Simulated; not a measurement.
# Magnetic order in a calculation of MnGa₂S₄

MnGa₂S₄ (space group Pm, No. 6). Collinear spins, PBEsol+U. Arrows show the moments; their direction in space is only a way to draw them. Other atoms are drawn small. Thin lines mark a cell that repeats in the calculation.

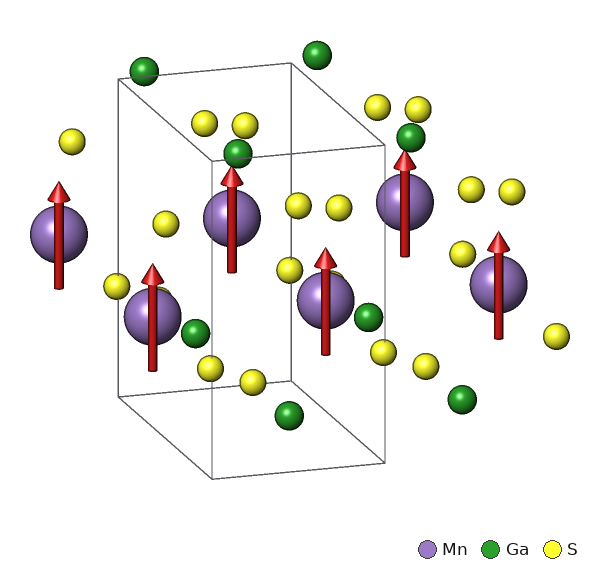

The Mn atoms carry 4.19 μB each, as the program attributes them to the atoms. The cell that ran holds one such atom, so the moments of all Mn atoms are parallel by construction. Whether this order is the lowest in energy takes runs of other orders to tell.

Cost of the run (SCF, PBEsol+U, spin-polarised, MnGa2S4, 7 atoms, k-mesh 6×8×6, cutoff 420 eV): 36 s of wall time on 4 threads of Arm Neoverse V2, shared host.
